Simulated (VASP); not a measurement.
# Bands of Ge₂Sb₂Te₅ along high-symmetry lines, by element

Ge₂Sb₂Te₅ in the trigonal space group P3̄m1, a = 4.242 Å and c = 17.389 Å. An r²SCAN calculation by VASP (5 × 5 × 2 k-points). The size of the dots shows how much of each state lies on each element, as shares of the weight projected on atoms.

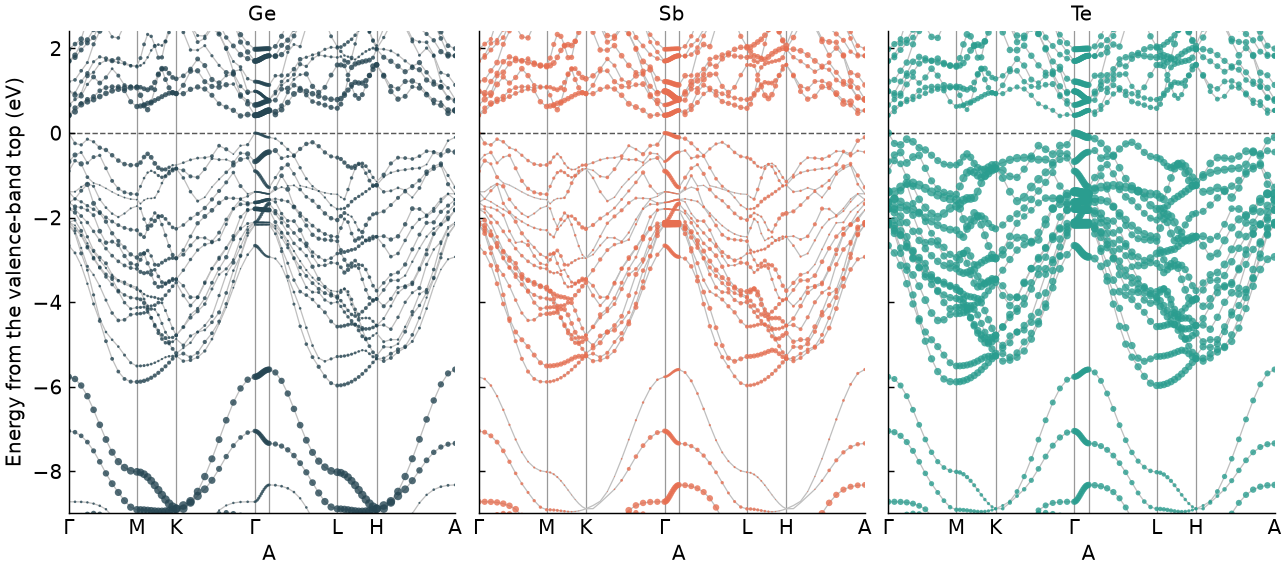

At the valence-band top, at Γ, 68 % of the weight lies on Te, 21 % on Sb and 11 % on Ge. At the conduction-band bottom, between Γ and K (about 18 % of the way from Γ), 38 % of the weight lies on Sb, 35 % on Ge and 26 % on Te. Along this path the valence-band top lies at Γ and the conduction-band bottom between Γ and K (about 18 % of the way from Γ). The gap between them is 0.40 eV and indirect; the smallest vertical gap is 0.42 eV, at Γ. No spin–orbit coupling is included, which for Te and Sb changes the bands noticeably. The structure is taken as given: this run doesn't tell whether it is the form that the compound takes at room conditions.

Cost of the run (VASP, SCF and bands, r2SCAN+rVV10, Ge2Sb2Te5, 9 atoms, k-mesh 5×5×2, cutoff 410 eV): 4.3 min of wall time on 8 MPI ranks of Intel Xeon 6975P-C (Granite Rapids), shared host.
